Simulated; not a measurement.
# Si: two normal modes frozen in, part 2 of 2

How does the energy of Si (I4/mmm, No. 139; 8 atoms in the cell) change over two coordinates at once? A grid of runs gives the map.

DFT PBEsol, scalar-relativistic, plane waves, PAW. The steps go on from the part before.

## 8. Grid point (−0.265 Å, 0.000 Å)

Contents of input.yaml:

```yaml
crystal:
  lattice:
    - [0.0, 0.0, 3.8373624245]
    - [3.3221878745, -3.3221878745, -1.9186812122]
    - [6.644375749, 6.644375749, 0.0]
  atoms:
    - { symbol: Si, position: [-0.0055265469, 0.0, 0.1787304307] }
    - { symbol: Si, position: [0.5055265469, 0.0, 0.6787304307] }
    - { symbol: Si, position: [0.5055265469, 0.0, 0.3212695693] }
    - { symbol: Si, position: [-0.0055265469, 0.0, 0.8212695693] }
    - { symbol: Si, position: [0.7521595998, 0.6425391386, 0.0] }
    - { symbol: Si, position: [0.3903795388, 0.6425391386, 0.5] }
    - { symbol: Si, position: [0.1096204612, 0.3574608614, 0.0] }
    - { symbol: Si, position: [0.7478404002, 0.3574608614, 0.5] }
basis:
  ecutwfc: 420
kpoints:
  mp_grid: { grid: [10, 10, 4] }
hamiltonian:
  xc: pbesol
  pseudopotentials: { kind: paw, paw: { folder: soft_1 } }
scf:
  occupations: { method: gaussian, width: 0.03 }
output:
  forces: true
  stress: true
  eigenvalues: true
  write_density: true
  write_potential: true
  elf: true
  volumetric_format: npy
```

Run with:

```console
$ dft run input.yaml --threads 2 --pin off --max-ram 4096MiB --backend cpu --events-out ev --progress --plain --runs-dir out
```

What it wrote, shortened:

```text
[...]
SCF converged after 7 iterations
Free energy (F): -4970.855842 eV
[...]
E sigma→0 (E₀):  -4970.855726 eV
Entropy (-TS):   -0.000231 eV (-0.029 meV/atom)
Fermi energy:    5.833717 eV
[...]
--- Forces (eV/Å), atoms counted from 1 ---
  atom   1  Si    -0.10827123    -0.10827123     0.02733022
  atom   2  Si    -0.10827123    -0.10827123    -0.02733022
  atom   3  Si     0.10827123     0.10827123    -0.02733022
  atom   4  Si     0.10827123     0.10827123     0.02733022
  atom   5  Si     0.08531790    -0.08531790     0.41076766
  atom   6  Si     0.08531790    -0.08531790    -0.41076766
  atom   7  Si    -0.08531790     0.08531790     0.41076766
  atom   8  Si    -0.08531790     0.08531790    -0.41076766
[...]
--- Stress (GPa, compression-positive) ---
       -0.531887       0.135949      -0.000000
        0.135949      -0.531887       0.000000
       -0.000000       0.000000      -0.361277
  P = ⅓ Tr σ = -0.4750 GPa (-4.750 kbar)
--- Band table (eV; the first three rows and the last of 93) ---
  k-point 0: bands = ["-6.2810", "-5.2601", "-4.3445", "-2.0458", "0.2358", "0.2466", "0.4781", "0.8858", "2.0306", "2.9554", "3.8165", "3.8627", "4.1883", "4.2881", "4.3486", "5.3277", "6.8379", "7.3116", "7.3145", "7.6891", "7.7117", "7.7419", "8.0075", "8.0506"]
[...]
```

Run time: 28 s. Hardware: 2 threads of Arm Neoverse N1, shared host; peak memory 0.56 GiB.

Axes a, b and c in the maps are those of this run's conventional cell (a, b, c = 9.397, 3.837, 9.397 Å).

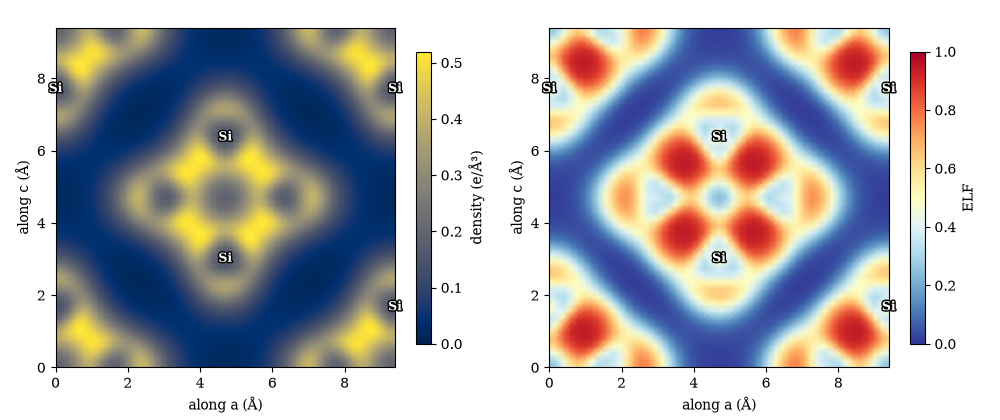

Density (left) and ELF (right) in a lattice plane of the grid's cell (edges 9.40 and 9.40 Å, at 0.006 of the third edge), which holds Si. Only atoms in the plane are labelled. Both are smooth fields of the valence electrons: close to the nuclei they are not physical.

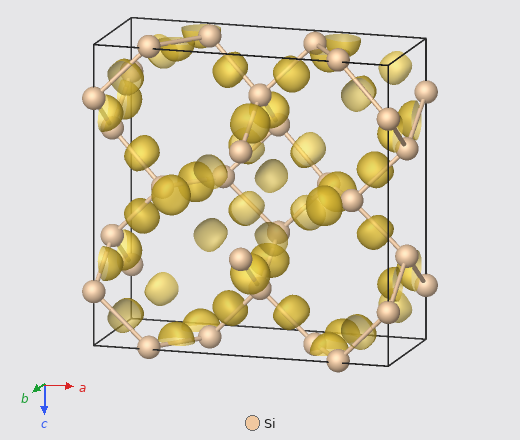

Surface of ELF = 0.85, drawn in one cell.

Maxima of ELF outside the ion cores: 0.95 on the Si–Si line, 1.2 Å from Si.

Energy on the map's scale: 0.22 eV.

## 9. Grid point (0.000 Å, −0.283 Å)

Contents of input.yaml:

```yaml
crystal:
  lattice:
    - [0.0, 0.0, 3.8373624245]
    - [3.3221878745, -3.3221878745, -1.9186812122]
    - [6.644375749, 6.644375749, 0.0]
  atoms:
    - { symbol: Si, position: [-0.0737485722, 0.0, 0.1787304307] }
    - { symbol: Si, position: [0.4262514278, 0.0, 0.6787304307] }
    - { symbol: Si, position: [0.4262514278, 0.0, 0.3212695693] }
    - { symbol: Si, position: [-0.0737485722, 0.0, 0.8212695693] }
    - { symbol: Si, position: [0.8950181415, 0.6425391386, 0.0] }
    - { symbol: Si, position: [0.3950181415, 0.6425391386, 0.5] }
    - { symbol: Si, position: [0.2524790029, 0.3574608614, 0.0] }
    - { symbol: Si, position: [0.7524790029, 0.3574608614, 0.5] }
basis:
  ecutwfc: 420
kpoints:
  mp_grid: { grid: [10, 10, 4] }
hamiltonian:
  xc: pbesol
  pseudopotentials: { kind: paw, paw: { folder: soft_1 } }
scf:
  occupations: { method: gaussian, width: 0.03 }
output:
  forces: true
  stress: true
  eigenvalues: true
  write_density: true
  write_potential: true
  elf: true
  volumetric_format: npy
```

Run with:

```console
$ dft run input.yaml --threads 2 --pin off --max-ram 4096MiB --backend cpu --events-out ev --progress --plain --runs-dir out
```

What it wrote, shortened:

```text
Warning: <dir> the record states the generating functional pbe (its physics header spells it `PBE`), which answers neither for hamiltonian.xc's functional nor for the pbesol family's — results may be inconsistent (PPs are generated against a specific XC)
Warning: RAYON_NUM_THREADS=2 ignored (pool sized by the plan → 2); use --threads N
[...]
[... 3 set-up lines as earlier in the session ...]
[...]
Crystal: 8 atoms, lattice volume = 169.411 Å³
Basis set: ecut = 420 eV, 3315 PW (Γ), exchange–correlation on 54×72×128 points (8 copies of the dense FFT grid, shifted against one another)
Bands: 24, of which v1, the nominal top of the filled ones, is band 16 counted from 1 (15 counted from 0)
Symmetry: 8 space group operations
Space group: I-42m (ITA 121), of the structure as read, at distance tolerance 5.5e-5 Å
k-points: 93 of 400 (time reversal used)
[...]
SCF iter   1: F=—  HF=-4971.250117 eV  |F-HF|=—  |Δ(HF+E_count)|=         —  Δρ=4.25e-2  dr2=3.03e0  ethr=3.10e-3  ⟨swp⟩=8.3  Hψ=14400  notcnv=0
[...]
SCF iter   8: F=-4970.341990 eV  HF=-4970.341990 eV  |F-HF|=4.92e-10  |Δ(HF+E_count)|=   3.56e-8  Δρ=1.27e-6  dr2=5.44e-9  ethr=3.13e-10  ⟨swp⟩=8.3  Hψ=12718  notcnv=0
[...]
SCF converged after 8 iterations
Free energy (F): -4970.341990 eV
[...]
E sigma→0 (E₀):  -4970.341859 eV
Entropy (-TS):   -0.000263 eV (-0.033 meV/atom)
Fermi energy:    5.928731 eV
[...]
--- Forces (eV/Å), atoms counted from 1 ---
  atom   1  Si    -0.40533891    -0.40533891     0.70983852
  atom   2  Si    -0.40533891    -0.40533891     0.70983852
  atom   3  Si     0.40533891     0.40533891     0.70983852
  atom   4  Si     0.40533891     0.40533891     0.70983852
  atom   5  Si     0.39664796    -0.39664796    -0.70983447
  atom   6  Si     0.39664796    -0.39664796    -0.70983447
  atom   7  Si    -0.39664796     0.39664796    -0.70983447
  atom   8  Si    -0.39664796     0.39664796    -0.70983447
[...]
--- Stress (GPa, compression-positive) ---
       -2.943758      -0.089701      -0.000000
       -0.089701      -2.943758       0.000000
       -0.000000       0.000000      -1.658501
  P = ⅓ Tr σ = -2.5153 GPa (-25.153 kbar)
--- Band table (eV; the first three rows and the last of 93) ---
[... band rows left out ...]
[...]
```

Wall time 47 s (2 threads of Arm Neoverse N1, shared host); peak memory 0.56 GiB.

On the map this point reads 0.73 eV.

## 10. Grid point (−0.354 Å, −0.283 Å)

Contents of input.yaml:

```yaml
crystal:
  lattice:
    - [0.0, 0.0, 3.8373624245]
    - [3.3221878745, -3.3221878745, -1.9186812122]
    - [6.644375749, 6.644375749, 0.0]
  atoms:
    - { symbol: Si, position: [-0.0811173015, 0.0, 0.1787304307] }
    - { symbol: Si, position: [0.433620157, 0.0, 0.6787304307] }
    - { symbol: Si, position: [0.433620157, 0.0, 0.3212695693] }
    - { symbol: Si, position: [-0.0811173015, 0.0, 0.8212695693] }
    - { symbol: Si, position: [0.8028715156, 0.6425391386, 0.0] }
    - { symbol: Si, position: [0.4871647675, 0.6425391386, 0.5] }
    - { symbol: Si, position: [0.160332377, 0.3574608614, 0.0] }
    - { symbol: Si, position: [0.8446256289, 0.3574608614, 0.5] }
basis:
  ecutwfc: 420
kpoints:
  mp_grid: { grid: [10, 10, 4] }
hamiltonian:
  xc: pbesol
  pseudopotentials: { kind: paw, paw: { folder: soft_1 } }
scf:
  occupations: { method: gaussian, width: 0.03 }
output:
  forces: true
  stress: true
  eigenvalues: true
  write_density: true
  write_potential: true
  elf: true
  volumetric_format: npy
```

Run with:

```console
$ dft run input.yaml --threads 2 --pin off --max-ram 4096MiB --backend cpu --events-out ev --progress --plain --runs-dir out
```

What it wrote, shortened:

```text
[...]
SCF converged after 8 iterations
Free energy (F): -4969.882686 eV
[...]
E sigma→0 (E₀):  -4969.882225 eV
Entropy (-TS):   -0.000922 eV (-0.115 meV/atom)
Fermi energy:    5.817514 eV
[...]
--- Forces (eV/Å), atoms counted from 1 ---
  atom   1  Si    -0.20837949    -0.20837949     0.66417736
  atom   2  Si    -0.71009197    -0.71009197     0.72428750
  atom   3  Si     0.71009197     0.71009197     0.72428750
  atom   4  Si     0.20837949     0.20837949     0.66417736
  atom   5  Si     0.06847933    -0.06847933    -0.08466993
  atom   6  Si     0.75512364    -0.75512364    -1.30380563
  atom   7  Si    -0.06847933     0.06847933    -0.08466993
  atom   8  Si    -0.75512364     0.75512364    -1.30380563
[...]
--- Stress (GPa, compression-positive) ---
       -2.775712       0.392876      -0.000000
        0.392876      -2.775712       0.000000
       -0.000000       0.000000      -2.545849
  P = ⅓ Tr σ = -2.6991 GPa (-26.991 kbar)
--- Band table (eV; the first three rows and the last of 93) ---
  k-point 0: bands = ["-6.2179", "-5.1727", "-4.3321", "-2.1015", "0.3736", "0.4227", "0.5985", "1.1395", "2.3050", "3.0937", "3.8367", "3.9471", "4.1236", "4.2850", "4.3077", "5.7346", "6.5658", "7.0457", "7.1409", "7.5640", "7.6230", "7.8880", "7.9860", "8.0903"]
[...]
```

It took 43 s on 2 threads of Arm Neoverse N1, shared host; peak memory 0.56 GiB.

That is 1.19 eV from the zero.

## 11. The run at (−0.088 Å, 0.000 Å)

Contents of input.yaml:

```yaml
crystal:
  lattice:
    - [0.0, 0.0, 3.8373624245]
    - [3.3221878745, -3.3221878745, -1.9186812122]
    - [6.644375749, 6.644375749, 0.0]
  atoms:
    - { symbol: Si, position: [-0.0018421823, 0.0, 0.1787304307] }
    - { symbol: Si, position: [0.5018421823, 0.0, 0.6787304307] }
    - { symbol: Si, position: [0.5018421823, 0.0, 0.3212695693] }
    - { symbol: Si, position: [-0.0018421823, 0.0, 0.8212695693] }
    - { symbol: Si, position: [0.7982329128, 0.6425391386, 0.0] }
    - { symbol: Si, position: [0.3443062258, 0.6425391386, 0.5] }
    - { symbol: Si, position: [0.1556937742, 0.3574608614, 0.0] }
    - { symbol: Si, position: [0.7017670872, 0.3574608614, 0.5] }
basis:
  ecutwfc: 420
kpoints:
  mp_grid: { grid: [10, 10, 4] }
hamiltonian:
  xc: pbesol
  pseudopotentials: { kind: paw, paw: { folder: soft_1 } }
scf:
  occupations: { method: gaussian, width: 0.03 }
output:
  forces: true
  stress: true
  eigenvalues: true
```

Run with:

```console
$ dft run input.yaml --threads 2 --pin off --max-ram 4096MiB --backend cpu --events-out ev --progress --plain --runs-dir out
```

What it wrote, shortened:

```text
[...]
SCF converged after 7 iterations
Free energy (F): -4971.050218 eV
[...]
E sigma→0 (E₀):  -4971.050218 eV
Entropy (-TS):   -0.000000 eV (-0.000 meV/atom)
Fermi energy:    5.894165 eV
[...]
--- Forces (eV/Å), atoms counted from 1 ---
  atom   1  Si    -0.01164277    -0.01164277     0.01031739
  atom   2  Si    -0.01164277    -0.01164277    -0.01031739
  atom   3  Si     0.01164277     0.01164277    -0.01031739
  atom   4  Si     0.01164277     0.01164277     0.01031739
  atom   5  Si     0.00930554    -0.00930554     0.13533978
  atom   6  Si     0.00930554    -0.00930554    -0.13533978
  atom   7  Si    -0.00930554     0.00930554     0.13533978
  atom   8  Si    -0.00930554     0.00930554    -0.13533978
[...]
--- Stress (GPa, compression-positive) ---
       -0.052689       0.017520      -0.000000
        0.017520      -0.052689       0.000000
       -0.000000       0.000000      -0.042429
  P = ⅓ Tr σ = -0.0493 GPa (-0.493 kbar)
--- Band table (eV; the first three rows and the last of 93) ---
  k-point 0: bands = ["-6.2918", "-5.2756", "-4.3464", "-2.0354", "0.2083", "0.2096", "0.4553", "0.8472", "1.9949", "2.9313", "3.7942", "3.8782", "4.1816", "4.3130", "4.3204", "5.2497", "7.1003", "7.3481", "7.3485", "7.4440", "7.6603", "7.6971", "8.0579"]
[...]
```

Run time: 22 s. Hardware: 2 threads of Arm Neoverse N1, shared host; peak memory 0.56 GiB.

On the map this point reads 0.024 eV.

## 12. Point (−0.177 Å, 0.000 Å)

Contents of input.yaml:

```yaml
crystal:
  lattice:
    - [0.0, 0.0, 3.8373624245]
    - [3.3221878745, -3.3221878745, -1.9186812122]
    - [6.644375749, 6.644375749, 0.0]
  atoms:
    - { symbol: Si, position: [-0.0036843646, 0.0, 0.1787304307] }
    - { symbol: Si, position: [0.5036843646, 0.0, 0.6787304307] }
    - { symbol: Si, position: [0.5036843646, 0.0, 0.3212695693] }
    - { symbol: Si, position: [-0.0036843646, 0.0, 0.8212695693] }
    - { symbol: Si, position: [0.7751962563, 0.6425391386, 0.0] }
    - { symbol: Si, position: [0.3673428823, 0.6425391386, 0.5] }
    - { symbol: Si, position: [0.1326571177, 0.3574608614, 0.0] }
    - { symbol: Si, position: [0.7248037437, 0.3574608614, 0.5] }
basis:
  ecutwfc: 420
kpoints:
  mp_grid: { grid: [10, 10, 4] }
hamiltonian:
  xc: pbesol
  pseudopotentials: { kind: paw, paw: { folder: soft_1 } }
scf:
  occupations: { method: gaussian, width: 0.03 }
output:
  forces: true
  stress: true
  eigenvalues: true
```

Run with:

```console
$ dft run input.yaml --threads 2 --pin off --max-ram 4096MiB --backend cpu --events-out ev --progress --plain --runs-dir out
```

What it wrote, shortened:

```text
[...]
SCF converged after 7 iterations
Free energy (F): -4970.977581 eV
[...]
E sigma→0 (E₀):  -4970.977557 eV
Entropy (-TS):   -0.000048 eV (-0.006 meV/atom)
Fermi energy:    5.884229 eV
[...]
--- Forces (eV/Å), atoms counted from 1 ---
  atom   1  Si    -0.04756071    -0.04756071     0.01897550
  atom   2  Si    -0.04756071    -0.04756071    -0.01897550
  atom   3  Si     0.04756071     0.04756071    -0.01897550
  atom   4  Si     0.04756071     0.04756071     0.01897550
  atom   5  Si     0.03795248    -0.03795248     0.27376896
  atom   6  Si     0.03795248    -0.03795248    -0.27376896
  atom   7  Si    -0.03795248     0.03795248     0.27376896
  atom   8  Si    -0.03795248     0.03795248    -0.27376896
[...]
--- Stress (GPa, compression-positive) ---
       -0.229553       0.064772      -0.000000
        0.064772      -0.229553       0.000000
       -0.000000       0.000000      -0.155638
  P = ⅓ Tr σ = -0.2049 GPa (-2.049 kbar)
--- Band table (eV; the first three rows and the last of 93) ---
  k-point 0: bands = ["-6.2873", "-5.2694", "-4.3452", "-2.0389", "0.2192", "0.2241", "0.4642", "0.8622", "2.0086", "2.9410", "3.8030", "3.8721", "4.1845", "4.3037", "4.3323", "5.2799", "6.9713", "7.3350", "7.3365", "7.5759", "7.6719", "7.7145", "8.0381"]
[...]
```

It took 21 s on 2 threads of Arm Neoverse N1, shared host; peak memory 0.56 GiB.

That is 0.10 eV from the zero.

## 13. All points together

36 points were computed, 85 more follow by symmetry. Energies in eV, from the relaxed high-symmetry cell:

| amplitude of mode 7 (135 cm⁻¹), largest displacement (Å) ↓, amplitude of mode 4 (121 cm⁻¹), largest displacement (Å) → | −0.442 | −0.354 | −0.265 | −0.177 | −0.088 | 0.000 | 0.088 | 0.177 | 0.265 | 0.354 | 0.442 |
| --- | --- | --- | --- | --- | --- | --- | --- | --- | --- | --- | --- |
| 0.283 | 1.43 | 1.19 | 1.00 | 0.85 | 0.76 | 0.73 | 0.76 | 0.85 | 1.00 | 1.19 | 1.43 |
| 0.226 | 1.14 | 0.90 | 0.71 | 0.57 | 0.48 | 0.45 | 0.48 | 0.57 | 0.71 | 0.90 | 1.14 |
| 0.170 | 0.91 | 0.68 | 0.49 | 0.35 | 0.27 | 0.24 | 0.27 | 0.35 | 0.49 | 0.68 | 0.91 |
| 0.113 | 0.74 | 0.52 | 0.34 | 0.21 | 0.13 | 0.10 | 0.13 | 0.21 | 0.34 | 0.52 | 0.74 |
| 0.057 | 0.64 | 0.42 | 0.25 | 0.12 | 0.05 | 0.02 | 0.05 | 0.12 | 0.25 | 0.42 | 0.64 |
| 0.000 | 0.61 | 0.39 | 0.22 | 0.10 | 0.02 | 0.00 | 0.02 | 0.10 | 0.22 | 0.39 | 0.61 |
| −0.057 | 0.64 | 0.42 | 0.25 | 0.12 | 0.05 | 0.02 | 0.05 | 0.12 | 0.25 | 0.42 | 0.64 |
| −0.113 | 0.74 | 0.52 | 0.34 | 0.21 | 0.13 | 0.10 | 0.13 | 0.21 | 0.34 | 0.52 | 0.74 |
| −0.170 | 0.91 | 0.68 | 0.49 | 0.35 | 0.27 | 0.24 | 0.27 | 0.35 | 0.49 | 0.68 | 0.91 |
| −0.226 | 1.14 | 0.90 | 0.71 | 0.57 | 0.48 | 0.45 | 0.48 | 0.57 | 0.71 | 0.90 | 1.14 |
| −0.283 | 1.43 | 1.19 | 1.00 | 0.85 | 0.76 | 0.73 | 0.76 | 0.85 | 1.00 | 1.19 | 1.43 |

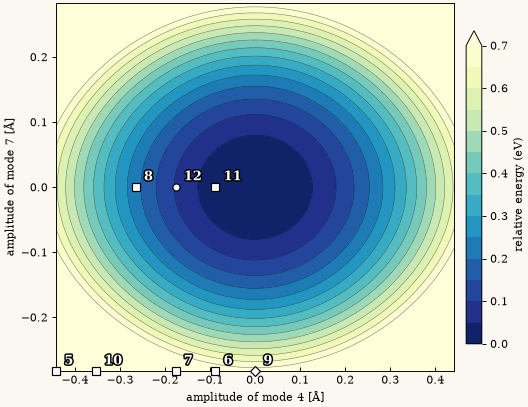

The map; numbers mark the steps of this session that print a point's run. The picture shows filled contours, one colour for all values above the top of the scale. Between grid points the surface is interpolated.

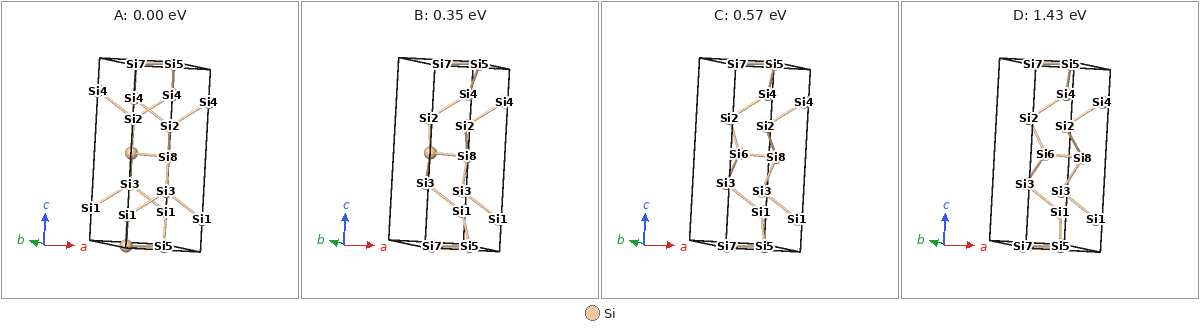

Structures on the grid, at one scale: A at (0.000 Å, 0.000 Å); B at (0.177 Å, −0.170 Å); C at (−0.177 Å, −0.226 Å); D at (−0.442 Å, −0.283 Å).

On the same grid, largest force on an atom (eV/Å):

```tsv
amplitude of mode 7 (135 cm⁻¹), largest displacement (Å) ↓, amplitude of mode 4 (121 cm⁻¹), largest displacement (Å) →	−0.442	−0.354	−0.265	−0.177	−0.088	0.000	0.088	0.177	0.265	0.354	0.442
0.283	1.82	1.69	1.53	1.33	1.12	0.91	1.12	1.33	1.53	1.69	1.82
0.226	1.64	1.49	1.29	1.08	0.88	0.67	0.88	1.08	1.29	1.49	1.64
0.170	1.43	1.25	1.04	0.85	0.65	0.45	0.65	0.85	1.04	1.25	1.43
0.113	1.20	1.01	0.82	0.62	0.44	0.26	0.44	0.62	0.82	1.01	1.20
0.057	0.96	0.78	0.60	0.43	0.27	0.11	0.27	0.43	0.60	0.78	0.96
0.000	0.75	0.58	0.43	0.28	0.14	0.00	0.14	0.28	0.43	0.58	0.75
−0.057	0.96	0.78	0.60	0.43	0.27	0.11	0.27	0.43	0.60	0.78	0.96
−0.113	1.20	1.01	0.82	0.62	0.44	0.26	0.44	0.62	0.82	1.01	1.20
−0.170	1.43	1.25	1.04	0.85	0.65	0.45	0.65	0.85	1.04	1.25	1.43
−0.226	1.64	1.49	1.29	1.08	0.88	0.67	0.88	1.08	1.29	1.49	1.64
−0.283	1.82	1.69	1.53	1.33	1.12	0.91	1.12	1.33	1.53	1.69	1.82
```

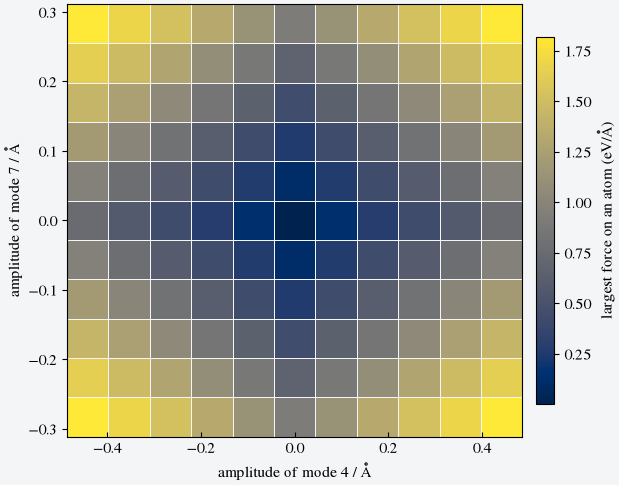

The largest force on an atom over the grid. Drawn: one coloured cell a grid point.

On the same grid, band gap on the k-mesh (eV):

```
amplitude of mode 7 (135 cm⁻¹), largest displacement (Å) ↓, amplitude of mode 4 (121 cm⁻¹), largest displacement (Å) →  −0.442  −0.354  −0.265  −0.177  −0.088  0.000  0.088  0.177  0.265  0.354  0.442
                                                                                                                 0.283   0.000   0.000   0.000   0.000   0.000  0.000  0.000  0.000  0.000  0.000  0.000
                                                                                                                 0.226   0.000   0.000   0.000   0.000   0.000  0.000  0.000  0.000  0.000  0.000  0.000
                                                                                                                 0.170   0.000   0.000   0.000   0.000   0.000  0.000  0.000  0.000  0.000  0.000  0.000
                                                                                                                 0.113   0.000   0.000   0.000   0.000   0.077  0.108  0.077  0.000  0.000  0.000  0.000
                                                                                                                 0.057   0.000   0.000   0.000   0.051   0.138  0.168  0.138  0.051  0.000  0.000  0.000
                                                                                                                 0.000   0.000   0.000   0.000   0.071   0.159  0.188  0.159  0.071  0.000  0.000  0.000
                                                                                                                −0.057   0.000   0.000   0.000   0.051   0.138  0.168  0.138  0.051  0.000  0.000  0.000
                                                                                                                −0.113   0.000   0.000   0.000   0.000   0.077  0.108  0.077  0.000  0.000  0.000  0.000
                                                                                                                −0.170   0.000   0.000   0.000   0.000   0.000  0.000  0.000  0.000  0.000  0.000  0.000
                                                                                                                −0.226   0.000   0.000   0.000   0.000   0.000  0.000  0.000  0.000  0.000  0.000  0.000
                                                                                                                −0.283   0.000   0.000   0.000   0.000   0.000  0.000  0.000  0.000  0.000  0.000  0.000
```

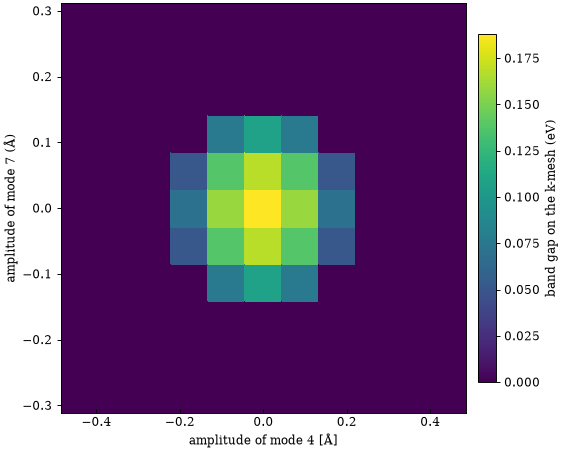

The band gap on the k-mesh over the grid. The picture shows one coloured cell a grid point.

## 14. Results

What follows sums up all 2 parts.

| quantity | value |
| --- | --- |
| lowest point | (0.000 Å, 0.000 Å), 0.00 eV |
| highest computed point | (−0.442 Å, −0.283 Å), 1.43 eV above the lowest |
| modes | 24 from 0 to 533 cm⁻¹ |
| largest force on an atom (eV/Å) | 0.00 at (0.000 Å, 0.000 Å) to 1.82 at (−0.442 Å, −0.283 Å); 0.00 at the lowest point |
| band gap on the k-mesh (eV) | 0.000 at (−0.442 Å, −0.283 Å) to 0.188 at (0.000 Å, 0.000 Å); 0.188 at the lowest point |
| time for all points | 19 min on 2 threads, shared host |

In words: No mode of this cell is imaginary beyond 10 cm⁻¹; other wave vectors were not probed. The lowest computed point is at (0.000 Å, 0.000 Å), which is the relaxed high-symmetry cell itself. No other kind of well shows on this grid. The highest computed point, (−0.442 Å, −0.283 Å), lies 1.43 eV above the lowest. Round the minimum the two coordinates are nearly uncoupled. The gap closes in part of the range.
